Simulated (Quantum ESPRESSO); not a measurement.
# KMnAs: non-collinear starts, part 2 of 2

The moments of KMnAs start in several directions and relax. Which textures last, and at what energy?

Quantum ESPRESSO 7.5; LDA; plane waves with GBRV 1.5 LDA potentials, no spin-orbit coupling.

So far, absolute magnetization (μB): step 2 (start 1: collinear parallel) 7.98; step 3 (start 2: random 2) 7.89.

**4. Start 3: two sublattices 90 degrees apart**

File pw.in:

```
&CONTROL
  calculation = 'scf'
  prefix = 'pwscf'
  outdir = './tmp'
  pseudo_dir = './pseudo'
  disk_io = 'nowf'
/
&SYSTEM
  ibrav = 0
  celldm(1) = 8
  nat = 6
  ntyp = 4
  ecutwfc = 34
  ecutrho = 238
  nbnd = 78
  occupations = 'smearing'
  smearing = 'fd'
  degauss = 0.00999582
  noncolin = .true.
  starting_magnetization(1) = 0
  starting_magnetization(2) = 0.2333
  angle1(2) = 90
  angle2(2) = 0
  starting_magnetization(3) = 0.2333
  angle1(3) = 90
  angle2(3) = 90
  starting_magnetization(4) = 0
/
&ELECTRONS
  conv_thr = 1.2d-08
  electron_maxstep = 150
  mixing_beta = 0.3
/
ATOMIC_SPECIES
K      39.0983 k_lda_v1.4.uspp.F.UPF
Mn1    54.9380 mn_lda_v1.5.uspp.F.UPF
Mn2    54.9380 mn_lda_v1.5.uspp.F.UPF
As     74.9216 as_lda_v1.uspp.F.UPF
CELL_PARAMETERS alat
   1.0327039104112    0.0000000000000    0.0000000000000
   0.0000000000000    1.0327039104112    0.0000000000000
   0.0000000000000    0.0000000000000    1.8837335668688
ATOMIC_POSITIONS crystal
K       0.5000000000    0.0000000000    0.6528580000
K       0.0000000000    0.5000000000    0.3471420000
Mn1     0.5000000000    0.5000000000    0.0000000000
Mn2     0.0000000000    0.0000000000    0.0000000000
As      0.5000000000    0.0000000000    0.1707350000
As      0.0000000000    0.5000000000    0.8292650000
K_POINTS automatic
4 4 3 0 0 0
```

Command:

```bash
$ OMP_NUM_THREADS=1 mpirun -n 4 pw.x -nk 4 -in pw.in > pw.out
```

The program printed:

```text
     [... lines left out ...]
Program PWSCF v.7.5 starts
     [... lines left out ...]
     number of atoms/cell      =            6
     [... lines left out ...]
     number of electrons       =        58.00
     number of Kohn-Sham states=           78
     kinetic-energy cutoff     =      34.0000  Ry
     charge density cutoff     =     238.0000  Ry
     scf convergence threshold =      1.2E-08
     [... lines left out ...]
     Noncollinear calculation without spin-orbit
     [... lines left out ...]
      2 Sym. Ops. (no inversion) found
     [... lines left out ...]
     number of k points=    32  Fermi-Dirac smearing, width (Ry)=  0.0100
     [... lines left out ...]
     iteration # 25     ecut=    34.00 Ry     beta= 0.30
     [... lines left out ...]
     atom number    1 relative position :    0.5164   0.0000   1.2298
     [... lines left out ...]
     magnetization :          0.000010    0.000010    0.000000
     [... lines left out ...]
     atom number    2 relative position :    0.0000   0.5164   0.6539
     [... lines left out ...]
     magnetization :          0.000010    0.000010   -0.000000
     [... lines left out ...]
     atom number    3 relative position :    0.5164   0.5164   0.0000
     [... lines left out ...]
     magnetization :          2.501349   -2.496827   -0.000000
     [... lines left out ...]
     atom number    4 relative position :    0.0000   0.0000   0.0000
     [... lines left out ...]
     magnetization :         -2.499527    2.498302   -0.000000
     [... lines left out ...]
     atom number    5 relative position :    0.5164   0.0000   0.3216
     [... lines left out ...]
     magnetization :          0.000013   -0.000008    0.000000
     [... lines left out ...]
     atom number    6 relative position :    0.0000   0.5164   1.5621
     [... lines left out ...]
     magnetization :          0.000013   -0.000007    0.000000
     [... lines left out ...]
     the Fermi energy is     6.9245 ev
!    total energy              =    -615.99632457 Ry
     estimated scf accuracy    <          4.6E-09 Ry
     smearing contrib. (-TS)   =      -0.00503738 Ry
     [... lines left out ...]
     total magnetization       =     0.00     0.00    -0.00 Bohr mag/cell
     absolute magnetization    =     7.89 Bohr mag/cell
     convergence has been achieved in  25 iterations
```

Elapsed: 6.9 min, on 4 MPI ranks of Intel Xeon Platinum 8259CL at 2.50GHz (Skylake/Cascade Lake), shared host; peak memory 1 GiB.

Spin moment in the atom's sphere by atom:

| atom | x (μB) | y (μB) | z (μB) | size |
| --- | --- | --- | --- | --- |
| K1 | 0.00 | 0.00 | 0.00 | 0.00 |
| K2 | 0.00 | 0.00 | 0.00 | 0.00 |
| Mn3 | 2.50 | -2.50 | 0.00 | 3.53 |
| Mn4 | -2.50 | 2.50 | 0.00 | 3.53 |
| As5 | 0.00 | 0.00 | 0.00 | 0.00 |
| As6 | 0.00 | 0.00 | 0.00 | 0.00 |

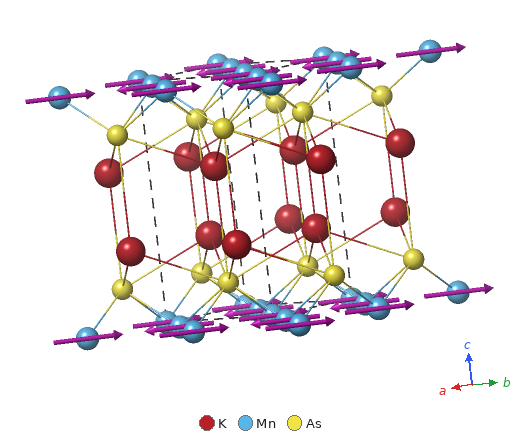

Spin moment in the atom's sphere as arrows, the longest 3.53 μB. 2×2×1 cells are drawn. Some periodic images of atoms are drawn too.

Numbers from this step:

- smearing term TS: 0.06854 eV
- magnetization: 0.002, 0.002, 0 μB
- absolute magnetization: 7.887 μB
- final state: antiferromagnetic

**5. Start 4: random 1**

Edit pw.in of step 4 so:

```diff
@@ -20,9 +20,10 @@
   starting_magnetization(1) = 0
-  starting_magnetization(2) = 0.2333
-  angle1(2) = 90
-  angle2(2) = 0
+  starting_magnetization(2) = 0.2334
+  angle1(2) = 167.133
+  angle2(2) = 56.167
   starting_magnetization(3) = 0.2333
-  angle1(3) = 90
-  angle2(3) = 90
+  angle1(3) = 106.92
+  angle2(3) = 130.166
   starting_magnetization(4) = 0
+  nosym = .true.
 /
```

The program printed:

```text
     [... lines left out ...]
Program PWSCF v.7.5 starts
     [... lines left out ...]
     number of atoms/cell      =            6
     [... lines left out ...]
     number of electrons       =        58.00
     number of Kohn-Sham states=           78
     kinetic-energy cutoff     =      34.0000  Ry
     charge density cutoff     =     238.0000  Ry
     scf convergence threshold =      1.2E-08
     [... lines left out ...]
     Noncollinear calculation without spin-orbit
     [... lines left out ...]
     No symmetry found
     [... lines left out ...]
     number of k points=    48  Fermi-Dirac smearing, width (Ry)=  0.0100
     [... lines left out ...]
     iteration # 30     ecut=    34.00 Ry     beta= 0.30
     [... lines left out ...]
     atom number    1 relative position :    0.5164   0.0000   1.2298
     [... lines left out ...]
     magnetization :         -0.000005    0.000008   -0.000012
     [... lines left out ...]
     atom number    2 relative position :    0.0000   0.5164   0.6539
     [... lines left out ...]
     magnetization :         -0.000005    0.000008   -0.000012
     [... lines left out ...]
     atom number    3 relative position :    0.5164   0.5164   0.0000
     [... lines left out ...]
     magnetization :          2.282972   -1.681779   -2.109795
     [... lines left out ...]
     atom number    4 relative position :    0.0000   0.0000   0.0000
     [... lines left out ...]
     magnetization :         -2.283924    1.683513    2.106986
     [... lines left out ...]
     atom number    5 relative position :    0.5164   0.0000   0.3216
     [... lines left out ...]
     magnetization :          0.000015   -0.000016    0.000002
     [... lines left out ...]
     atom number    6 relative position :    0.0000   0.5164   1.5621
     [... lines left out ...]
     magnetization :          0.000015   -0.000016    0.000003
     [... lines left out ...]
     the Fermi energy is     6.9245 ev
!    total energy              =    -615.99632494 Ry
     estimated scf accuracy    <       0.00000001 Ry
     smearing contrib. (-TS)   =      -0.00503615 Ry
     [... lines left out ...]
     total magnetization       =    -0.00     0.00    -0.00 Bohr mag/cell
     absolute magnetization    =     7.89 Bohr mag/cell
     convergence has been achieved in  30 iterations
```

Run time: 13 min. Hardware: 4 MPI ranks; peak memory 1.1 GiB.

Spin moment in the atom's sphere by atom:

```
atom  x (μB)  y (μB)  z (μB)  size
  K1    0.00    0.00    0.00  0.00
  K2    0.00    0.00    0.00  0.00
 Mn3    2.28   -1.68   -2.11  3.53
 Mn4   -2.28    1.68    2.11  3.53
 As5    0.00    0.00    0.00  0.00
 As6    0.00    0.00    0.00  0.00
```

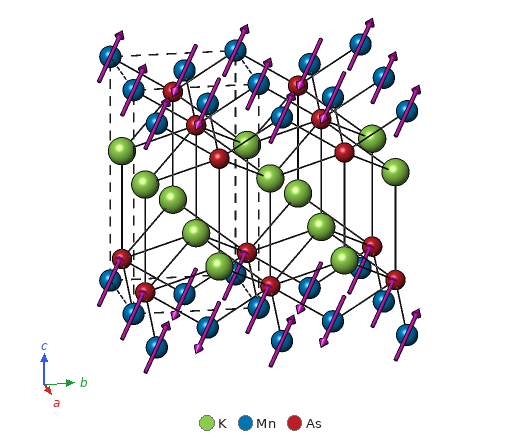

Spin moment in the atom's sphere as arrows, the longest 3.53 μB. 2×2×1 cells are drawn. Some periodic images of atoms are drawn too.

This step gave:

* smearing term TS: 0.06852 eV
* magnetization: -0.001, 0.002, -0.003 μB
* absolute magnetization: 7.888 μB
* final state: antiferromagnetic

**6. The textures together**

Textures, by row:

| start | final state | energy over the lowest (meV a seeded atom) | smallest moment (μB) | largest moment (μB) | net moment (μB a cell) | angles to the first moment (degrees) |
| --- | --- | --- | --- | --- | --- | --- |
| collinear parallel | ferromagnetic | 334.9 | 3.469 | 3.469 | 7.726 | 0 |
| random 2 | antiferromagnetic | 0 | 3.534 | 3.534 | 0.00385 | 180 |
| two sublattices 90 degrees apart | antiferromagnetic | 0.002585 | 3.534 | 3.534 | 0.0027 | 180 |
| random 1 | antiferromagnetic | 0 | 3.534 | 3.534 | 0.003828 | 180 |

**7. Outcome**

```
lowest start    : random 2, two sublattices 90 degrees apart and random 1
its final state : antiferromagnetic
its moments     : 3.53 μB
its net moment  : 0.00385 μB a cell
```

In words: No finished start ends non-collinear. The mesh is coarse, so differences of some ten meV can be noise where moments are itinerant. Without spin–orbit coupling only the angles between moments matter. The cell holds only so many moments, so longer spirals cannot form in it. Energies are free energies at an electronic temperature of 1580 K, which lowers moments and differences where the moments are itinerant. The cutoff lies under the 40 Ry that these files are usually run at.

[Logs and program files are shortened in this print: banners, set-up blocks, solver, clock and traceback lines can be left out without a mark of their own.]

[Logs are printed without paths, hosts, clocks, repeated set-up lines and the standing remarks that a program may print on its own settings, such as how far it seeks lower states.]

[Hosts, paths, dates, database ids (printed as entryN), source tags and the programs' standing remarks are cut or masked in the printed files.]

[Where a cell is said to come from a database of computed structures, the database is the Materials Project.]
